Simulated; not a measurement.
# Soft modes of CdF₂

CdF₂ (space group Fm3̄m, No. 225); a = 5.574 Å. The plot shows phonons computed with RPBE by density-functional perturbation theory on 4 × 4 × 4 wavevectors (a plane-wave cutoff of 420 eV and 8 × 8 × 8 k-points), at the computed lattice constants.

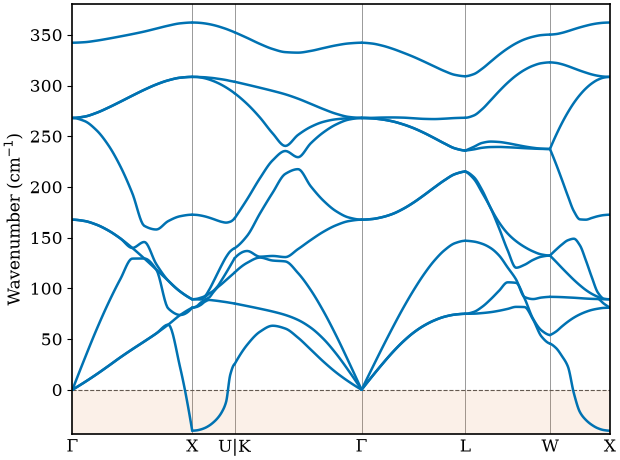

Imaginary frequencies are drawn below zero, as usual. One branch dips below zero; the softest mode has 40.4i cm⁻¹, at X. In the harmonic approximation the energy therefore falls when the atoms are displaced along that mode, so this structure of CdF₂ isn't a minimum of the energy with RPBE. In it F has 100 % of the kinetic energy. Vibrations at finite temperature, which this calculation leaves out, can still hold such a structure together.

The run (DFPT phonons, RPBE, CdF2, 3 atoms, k-mesh 8×8×8, cutoff 420 eV, q-mesh 4×4×4) took 2 min on 4 threads of Arm Neoverse V2, shared host.
